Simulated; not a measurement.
Run report: InNi2SbO6, single-point calculation

The run: single-point calculation of InNi2SbO6 (10 atoms in the cell). Method and program: DFT PBE+U, scalar-relativistic, plane waves, PAW, Ueff = 6.2 eV on Ni d, spin-polarised.

The structure derives from a Materials Project entry. Figures and captions count atoms from 1; the log counts them from 0 in places.

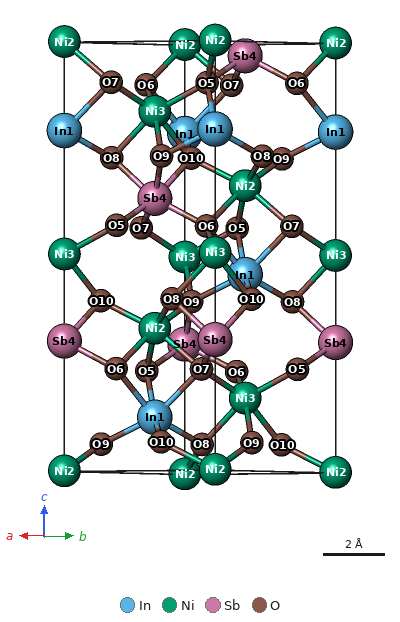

Fig. 1: The input geometry (ball-and-stick view of the cell 3 times as large as that of the calculation, set on its symmetry axes, seen at an oblique angle; atoms are numbered from 1 in the order of the input). Near neighbours in the crystal (not all of them lie inside the picture): In has 6 O at 2.13 to 2.29 Å; Ni has 6 O at 2.05 to 2.16 Å; Sb has 6 O at 2.00 to 2.06 Å; O has 1 In at 2.13 to 2.29 Å, 2 Ni at 2.05 to 2.16 Å and 1 Sb at 2.00 to 2.06 Å.

## Results in brief

| quantity | value |
| --- | --- |
| outcome | converged |
| space group (tolerance 0.01 Å) | R3 (146) |
| electrons treated | 100 |
| free energy | −27160.6783 eV |
| Fermi energy | 10.304 eV |
| gap on the k-point mesh | 1.54 eV |
| net moment of the cell | 0.00 μB |
| integrated absolute moment | 3.82 μB |
| largest force (length of the vector) | 0.124 eV/Å |
| hardware | 2 threads of Arm Neoverse N1, 98 GiB of memory available, shared host |
| wall time | 4.3 min (CPU time 8.4 min) |
| peak memory | 1.8 GiB |

Notes on the run: the search outside the symmetry group is no proof of a minimum; the state was not tested for a lower one.

## The input
```yaml
crystal:
  lattice:
    - [-2.6431540372, 4.5780770847, 0.0]
    - [-5.2863080744, 0.0, 0.0]
    - [-2.6431540372, 1.5260256949, 4.7466677741]
  atoms:
    - { symbol: In, position: [0.794317, 0.794317, 0.617049] }
    - { symbol: Ni, position: [0.001632, 0.001632, 0.995104], spin: -1.69 }
    - { symbol: Ni, position: [0.50682567, 0.50682567, 0.47952299], spin: 1.7 }
    - { symbol: Sb, position: [0.304049, 0.304049, 0.087853] }
    - { symbol: O, position: [0.587133, 0.213542, 0.283187], spin: -0.01 }
    - { symbol: O, position: [0.213542, 0.916138, 0.283187], spin: -0.01 }
    - { symbol: O, position: [0.916138, 0.587133, 0.283187], spin: -0.01 }
    - { symbol: O, position: [0.384955, 0.69786, 0.800035] }
    - { symbol: O, position: [0.69786, 0.11715, 0.800035] }
    - { symbol: O, position: [0.11715, 0.384955, 0.800035] }
magnetization:
  spin_polarized: true
basis:
  ecutwfc: 500
  fft_grid_basis: typed
kpoints:
  mp_grid: { grid: [6, 6, 6] }
hamiltonian:
  xc: pbe
  hubbard: { sites: [{ species: Ni, l: d, u_eff: 6.2 }] }
  pseudopotentials: { kind: paw }
scf:
  occupations: { method: gaussian, width: 0.05 }
  n_extra_bands: 12
output:
  forces: true
  stress: false
  eigenvalues: true
  bader: false
  write_density: false
  volumetric_format: npy
  populations: true
  band_densities:
    - { e_range: [-1.37, -0.76] }
    - { e_range: [0.76, 1.37] }
    - { e_range: [-7.29, -5.1] }
    - { e_range: [-5.1, -2.94] }
    - { e_range: [5.9, 10.33] }
    - { e_range: [0.74, 4.92] }
    - { e_range: [-7.3, -0.74] }
  dos:
    e_range: [-30, 8]
    de: 0.02
    method: { smearing: { sigma: 0.03, scheme: gaussian } }
    projected: { site_lists: { In: [In], Ni: [Ni], O: [O], Sb: [Sb] } }
checkpoint:
  read: start.run
  write: ck
  compress: false
  write_wavefunctions: false
  write_every: 100000
```

Command:
```bash
dft run input.yaml --threads 2 --pin off --max-ram 4096MiB --backend cpu --events-out ev --progress --plain --runs-dir out
```

## Log
```
Warning: the band count 62 (scf.n_extra_bands) hosts the net moment |M| = 0.0200 μB (N_el = 100) but caps the reachable moment at 2·n_bands − N_el = 24.0000 μB, below the 63 bands that the automatic rule leaves for it — a moment growing past the seed, or the majority channel's smearing tail, pins there with fewer empty majority states than that count leaves; raise or omit scf.n_extra_bands unless the cap is intended
Warning: checkpoint.read: spin seed differs: saved 9fb6a098b50f…, current 1f1d1e1bd1c6…; the loaded state replaces the seed-built initial guess (but the starting_ns of a DFT+U solve that opens without the state's occupation matrices), so the run may converge into the producing seed's basin, or, where the symmetry group that follows from this deck's starting moments and starting_ns does not hold the saved magnetisation, lose that magnetisation at its first build. Where atoms have moved since the state was saved, this difference can also decide whether moments are moved with them. A self-consistent run of this deck without the state starts from its starting moments and, under a DFT+U term, its starting_ns
In: projections on atomic orbitals take those of the free atom [Kr] 4d10 5s2 5p1, of charge +0.00 (hamiltonian.pseudopotentials.projection_atoms); the dataset's partial waves leave at most 3.8e-6 of an orbital's norm unspanned inside its sphere
Ni: projections on atomic orbitals take those of the free atom [Ne] 3s2 3p6 3d8 4s2, of charge +0.00 (hamiltonian.pseudopotentials.projection_atoms); the dataset's partial waves leave at most 1.6e-6 of an orbital's norm unspanned inside its sphere
Sb: projections on atomic orbitals take those of the free atom [Kr] 4d10 5s2 5p3, of charge +0.00 (hamiltonian.pseudopotentials.projection_atoms); the dataset's partial waves leave at most 3.6e-6 of an orbital's norm unspanned inside its sphere
O: projections on atomic orbitals take those of the free atom [He] 2s2 2p4, of charge +0.00 (hamiltonian.pseudopotentials.projection_atoms); the dataset's partial waves leave at most 1.9e-8 of an orbital's norm unspanned inside its sphere
scf.n_extra_bands = 12 over 50 filled bands (N_el = 100.0): the run solves 62 bands
Engine: dft, aarch64-unknown-linux-gnu
Pseudopotentials: kind: paw
Pseudopotential: In, paw, valence charge 13, recommended cutoff 420 eV (normal), In.paw
Pseudopotential: Ni, paw, valence charge 18, recommended cutoff 420 eV (normal), Ni.paw
Pseudopotential: Sb, paw, valence charge 15, recommended cutoff 420 eV (normal), Sb.paw
Pseudopotential: O, paw, valence charge 6, recommended cutoff 420 eV (normal), O.paw
Functional definition: PBE
  parameter kappa = 0.804
  parameter beta = 0.06672455060314922
  exchange = pbe_x(kappa = kappa, mu = beta*pi^2/3)
  correlation = pbe_c(beta = beta)
Crystal: 10 atoms, lattice volume = 114.875 Å³
Basis set: ecut = 500 eV, 2957 PW (Γ), exchange–correlation on 80×80×90 points (8 copies of the dense FFT grid, shifted against one another)
Bands: 62, of which v1, the nominal top of the filled ones, is band 50 counted from 1 (49 counted from 0)
Symmetry: 3 space group operations
Space group: R3 (ITA 146), of the structure as read, at distance tolerance 4.9e-5 Å
Magnetic group: BNS 146.10 (UNI 1240), of the structure as read, at distance tolerance 4.9e-5 Å
k-points: 40 of 216 (time reversal used)
Non-local potential: In, projectors of the file, l = 0: 2, l = 1: 2, l = 2: 2, l = 3: 2
Non-local potential: Ni, projectors of the file, l = 0: 3, l = 1: 2, l = 2: 3, l = 3: 1
Non-local potential: Sb, projectors of the file, l = 0: 2, l = 1: 2, l = 2: 2, l = 3: 2
Non-local potential: O, projectors of the file, l = 0: 2, l = 1: 2, l = 2: 1
PAW form: soft (Blöchl's): semilocal exchange-correlation on the pseudo side does not see the compensation charge
PAW one-centre angular grid: In, 590 points (default); XC on 64 Gauss nodes
PAW one-centre angular grid: Ni, 590 points (default); XC on 64 Gauss nodes
PAW one-centre angular grid: Sb, 590 points (default); XC on 64 Gauss nodes
PAW one-centre angular grid: O, 110 points (default); XC on 64 Gauss nodes
Initial density: read from a saved state, or passed on in memory by an earlier SCF of this step, an earlier step, the calling program or the single point that the run made first
Stability of the state it starts from, as read at its close in the collinear treatment: not read negative (Ritz values of 1 − χ₀K, real part plus size of imaginary part, from 0.13 to 0.22, by its mixing steps under the symmetry group of the SCF that read it); its run was given moments
Starting moments: Σ|m| = 3.42 μB on 5 of 10 sites; this step starts from the density that it was given
Initial wavefunctions: pseudopotential atomic-orbital guess
Functional: x = pbe(κ = 0.804, μ = 0.2195149727645171), c = pbe(β = 0.06672455060314922)
iter 1 solved again at ethr=5.17e-8 eV; its pass at ethr=3.10e-3 eV (dr2=5.17e-5 eV) is discarded
SCF iter   1: F=—  HF=-27160.678332 eV  |F-HF|=—  |Δ(HF+E_count)|=         —  Δρ=6.25e-6 (↑6.25e-6 ↓5.58e-6)  dr2=6.34e-8  dr2_m=5.28e-9  M=0.000 μB ∫|m|=3.812 μB  β_m=0.30  ethr=5.17e-8  ⟨swp⟩=3.5  Hψ=33882  notcnv=0
preconditioner: auto → Resta (q_TF=auto, 2.666 Å⁻¹)  ε∞=4.6  [insulator: Δε(μ)=1.541 eV  Ē_g=16.809 eV  σ=0.050 eV  W_gap=1.00  n_scr=34 (ndim 8)  ℏωp=31.8 eV  f_vac=0.038  D(μ)=0.00/eV (n_scr^D=0)  ε∞_Penn≈4.6]
spin=Collinear: Resta preconditioning applied to the charge; magnetization (m = ρ↑ − ρ↓) channel mixes plain (no charge-response kernel on spin).
SCF iter   2: F=-27160.678332 eV  HF=-27160.678332 eV  |F-HF|=7.81e-9  |Δ(HF+E_count)|=   1.75e-7  Δρ=3.30e-6 (↑3.30e-6 ↓3.00e-6)  dr2=1.31e-8  dr2_m=3.32e-9  M=0.000 μB ∫|m|=3.812 μB  ethr=6.34e-11  ⟨swp⟩=7.9  Hψ=21983  notcnv=0
SCF 1 converged in 2 iterations: F = -27160.678332 eV  dr2 = 1.31e-8
  greatest PAW one-centre occupation: 1.002 electrons in one spin orbital (limit 2), on the Ni atom at site 1 (counted from 0), in its partial waves of l = 1
Symmetry: 1 space group operations
k-points: 112 of 216 (time reversal used)
Initial wavefunctions: those read from a saved state, or passed on in memory by an earlier step or the calling program
iter 1 solved again at ethr=1.31e-11 eV; its pass at ethr=1.00e-6 eV (dr2=1.31e-8 eV) is discarded
SCF iter   1: F=—  HF=-27160.678332 eV  |F-HF|=—  |Δ(HF+E_count)|=         —  Δρ=3.30e-6 (↑3.30e-6 ↓3.00e-6)  dr2=1.31e-8  dr2_m=3.32e-9  M=0.000 μB ∫|m|=3.812 μB  ethr=1.31e-11  ⟨swp⟩=1.0  Hψ=54118  notcnv=0
spin=Collinear: Resta preconditioning applied to the charge; magnetization (m = ρ↑ − ρ↓) channel mixes plain (no charge-response kernel on spin).
SCF iter   2: F=-27160.678332 eV  HF=-27160.678332 eV  |F-HF|=9.04e-9  |Δ(HF+E_count)|=   2.92e-8  Δρ=2.79e-6 (↑2.70e-6 ↓2.79e-6)  dr2=1.43e-8  dr2_m=1.61e-9  M=0.000 μB ∫|m|=3.812 μB  ethr=1.31e-11  ⟨swp⟩=2.0  Hψ=49279  notcnv=0
SCF 2 converged in 2 iterations: F = -27160.678332 eV  dr2 = 1.43e-8
NSCF: frozen V_eff on 40 k-points
SCF converged after 2 iterations
Magnetization: 0.0000 μB (50.0000 up, 50.0000 down)
Absolute magnetization: 3.8168 μB (∫|ρ↑−ρ↓|, with the PAW one-centre terms)
Spin contamination: 1.9834 ħ² per cell (⟨S²⟩ above its minimum at these occupations)
Per-site moments (μB) at R_I (Å): [(-0.0010115981871490498, 0.8775862505410605), (-1.6914228541054326, 0.846278048131048), (1.7014040878864285, 0.8575488758524878), (0.0010595457589487724, 0.8269205901562725), (-0.005470730542784899, 0.8269205901562725), (-0.005470730542784888, 0.8269205901562725), (-0.0054707305427848215, 0.8269205901562728), (0.0032254682174072857, 0.846278048131048), (0.003225468217407232, 0.846278048131048), (0.003225468217407386, 0.8462780481310483)]
Free energy (F): -27160.678332 eV
Harris-Foulkes:  -27160.678332 eV  (|F-HF|=7.81e-9)
Internal energy: -27160.678332 eV  (E = F + TS)
E sigma→0 (E₀):  -27160.678332 eV
Fermi energy:    10.304347 eV
--- Per-component energies (eV) ---
  E_band       = -990.332219
  E_kinetic    = 2050.384449
  E_local      = -13124.409382  (includes V_loc(G=0)·N_el)
  E_nonlocal   = 2315.116451
  E_hartree    = 5436.719168
  E_xc         = -957.116928
  E_vxc        = -968.163257  (∫ρ·V_xc dr)
  E_hubbard    = 1.616259  (on-site DFT+U / exact-exchange correction)
  E_vhub       = -47.865528  (the Hubbard potential's part of the band-sum identity)
  E_paw        = -12956.394112  (= ΣΔE_a)
  E_vpaw       = -2088.830148  (= ΣTr[D̂ρ^β])
  E_aug_tail   = 0.006385  (compensation charges beyond the density's cutoff)
  E_ewald      = -9926.600622
  E_smearing   = -0.000000  (= −TS)
  E_closure    = -0.000000  (closes the sum)
  Σ components = -27160.678332   (vs F -27160.678332, Δ=0.00e0)
--- Forces (eV/Å), atoms counted from 1 ---
  atom   1  In     0.00000000    -0.00000000     0.02784214
  atom   2  Ni     0.00000000     0.00000000     0.02874268
  atom   3  Ni    -0.00000000    -0.00000000    -0.05150051
  atom   4  Sb     0.00000000     0.00000000     0.12351610
  atom   5  O      0.04540922    -0.02856378     0.00176753
  atom   6  O     -0.04744157    -0.02504365     0.00176753
  atom   7  O      0.00203235     0.05360743     0.00176753
  atom   8  O     -0.03789605     0.07660269    -0.04461239
  atom   9  O      0.08528791    -0.00548240    -0.04461239
  atom  10  O     -0.04739185    -0.07112029    -0.04461239
  max |Σ_I F_I| component: 6.58e-5 eV/Å
--- Band table (eV; the first three rows and the last of 80) ---
  k-point 0 ↑: bands = ["-94.1883", "-91.7340", "-54.5539", "-54.5539", "-54.5476", "-52.1646", "-52.1646", "-52.1315", "-18.9540", "-18.9540", "-18.8235", "-18.8045", "-18.8045", "-9.1628", "-7.4170", "-7.3545", "-7.3545", "-7.0013", "-7.0013", "-2.9188", "-2.9042", "-2.9042", "-2.6197", "-2.6197", "0.8758", "3.4169", "3.4169", "4.0227", "4.0227", "4.4074", "4.8899", "5.1250", "5.1250", "5.6642", "5.7890", "6.1125", "6.1125", "6.7281", "7.0861", "7.0861", "7.3523", "8.1301", "8.1301", "8.3227", "8.3227", "8.8017", "8.8447", "8.8447", "9.2996", "9.2996", "11.0742", "14.0764", "14.0764", "14.9870", "16.7071", "17.8047", "17.8047", "18.0264", "19.3952", "19.6128", "20.3477", "20.3477"]
  k-point 1 ↑: bands = ["-94.1883", "-91.7340", "-54.5539", "-54.5539", "-54.5476", "-52.1645", "-52.1645", "-52.1315", "-18.9541", "-18.9539", "-18.8235", "-18.8045", "-18.8044", "-9.0906", "-7.5315", "-7.4044", "-7.4027", "-6.9486", "-6.9372", "-2.9304", "-2.9116", "-2.8982", "-2.6623", "-2.6292", "1.0605", "3.3287", "3.5884", "4.0661", "4.0709", "4.1826", "5.0429", "5.0771", "5.1912", "5.4560", "5.9014", "6.0311", "6.3697", "6.9185", "7.0737", "7.1221", "7.3791", "7.7504", "8.0030", "8.2786", "8.2944", "8.2948", "8.8249", "8.8527", "9.3029", "9.3530", "11.6496", "14.0408", "14.0797", "14.9244", "16.7093", "17.9336", "17.9662", "17.9873", "19.3011", "19.6986", "20.1309", "20.2251"]
  k-point 2 ↑: bands = ["-94.1883", "-91.7340", "-54.5539", "-54.5539", "-54.5476", "-52.1646", "-52.1646", "-52.1315", "-18.9540", "-18.9538", "-18.8235", "-18.8044", "-18.8044", "-8.9078", "-7.7963", "-7.4762", "-7.4756", "-6.8570", "-6.8465", "-2.9509", "-2.9161", "-2.8991", "-2.7107", "-2.6817", "1.4771", "3.3582", "3.5665", "3.8020", "4.2670", "4.3833", "4.9840", "5.0404", "5.1555", "5.4593", "6.1245", "6.1391", "6.6533", "6.9371", "6.9964", "7.0066", "7.4477", "7.5465", "7.5678", "7.7442", "8.1409", "8.2903", "8.7960", "8.8020", "9.2729", "9.2934", "12.6641", "14.0019", "14.0419", "14.6202", "16.7020", "17.8242", "18.3821", "18.4428", "19.0269", "19.8930", "19.8968", "19.9377"]
  k-point 39 ↓: bands = ["-93.9566", "-91.9616", "-54.3581", "-54.3581", "-54.2509", "-52.3782", "-52.3781", "-52.3781", "-18.9533", "-18.9530", "-18.8235", "-18.8029", "-18.8028", "-8.6424", "-7.8170", "-7.5897", "-7.4852", "-7.0442", "-6.8830", "-2.9424", "-2.9136", "-2.9079", "-2.8270", "-2.7173", "1.7837", "3.2195", "3.4386", "3.8916", "4.4802", "4.8453", "5.0006", "5.1590", "5.3689", "5.5429", "5.9652", "6.2665", "6.3503", "6.4534", "6.7139", "7.0886", "7.2834", "7.6635", "7.8039", "8.0625", "8.2414", "8.4485", "8.6840", "8.8096", "9.2914", "9.4298", "13.3997", "13.6162", "13.9471", "14.5920", "16.6341", "16.8441", "17.8584", "18.1378", "19.3442", "19.6484", "20.0363", "20.2921"]
Occupation matrices written to [file]
--- Löwdin populations: 10 sites ---
  site symbol       q [e]    m [muB]
     0     In     11.9621    -0.0023
     1     Ni     16.7182    -1.7054
     2     Ni     16.7051     1.7176
     3     Sb     12.8562     0.0002
     4      O      6.8819    -0.0025
     5      O      6.8819    -0.0025
     6      O      6.8819    -0.0025
     7      O      6.8723    -0.0011
     8      O      6.8723    -0.0011
     9      O      6.8723    -0.0011
  spilling = 0.004960 (of n_electrons = 100.000000)
--- Band densities, each state counted as filled ---
  window                                       electrons  max residual (eV)  cut levels
  e_range: [-1.37, -0.76]            2.000000 + 2.000000             2.2e-6           0
  e_range: [0.76, 1.37]              0.013889 + 0.013889             4.5e-4           0
  e_range: [-7.29, -5.1]             6.916667 + 6.953704             4.7e-6           0
  e_range: [-5.1, -2.94]             8.453704 + 8.564815             4.6e-6           0
  e_range: [5.9, 10.33]              8.000000 + 8.000000             3.0e-6           0
  e_range: [0.74, 4.92]              4.000000 + 4.000000             5.0e-4           0
  e_range: [-7.3, -0.74]           25.000000 + 25.000000             4.7e-6           0
```

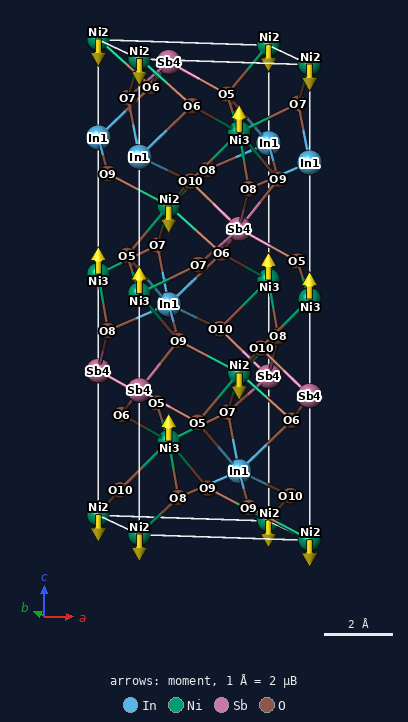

Fig. 2: Magnetic moments of the sites as yellow arrows (ball-and-stick view of the cell 3 times as large as that of the calculation, set on its symmetry axes, seen slightly off an axis; atoms are numbered from 1 in the order of the input); small moments hardly show. The run is collinear, so the axis drawn is arbitrary. Site moments: Ni3 (1.70 μB); Ni2 (−1.69 μB). They are counted near the atoms and needn't add up to the moment of the cell.

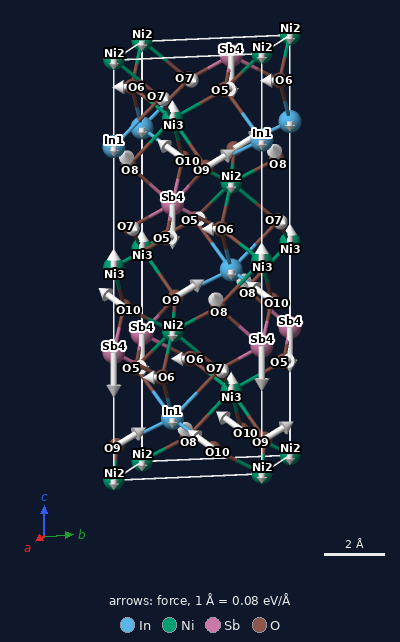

Fig. 3: Forces on the atoms as white arrows (ball-and-stick view of the cell 3 times as large as that of the calculation, set on its symmetry axes, seen slightly off an axis; atoms are numbered from 1 in the order of the input). The largest act on Sb4 (0.12 eV/Å); O8, O9, O10 (0.10 eV/Å); O5, O6, O7 (0.05 eV/Å); Ni3 (0.05 eV/Å). The geometry is not a stationary point of this energy.

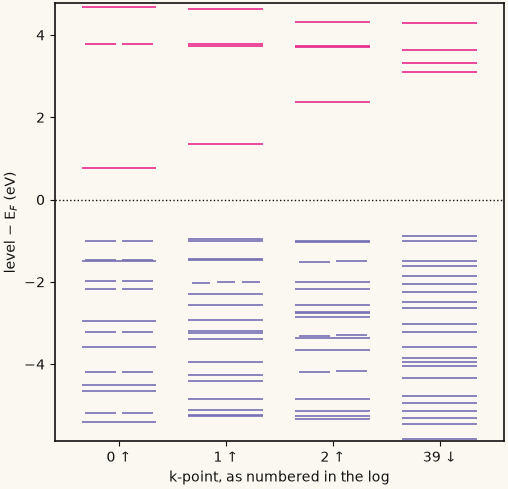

Fig. 4: Kohn–Sham levels near the Fermi level (dotted) at the few k-points that the log prints; levels within 0.02 eV of each other stand side by side. Among these points the highest filled and lowest empty levels are 1.64 eV apart; the gap on the full mesh, 1.54 eV, has an edge at a point that isn't printed.
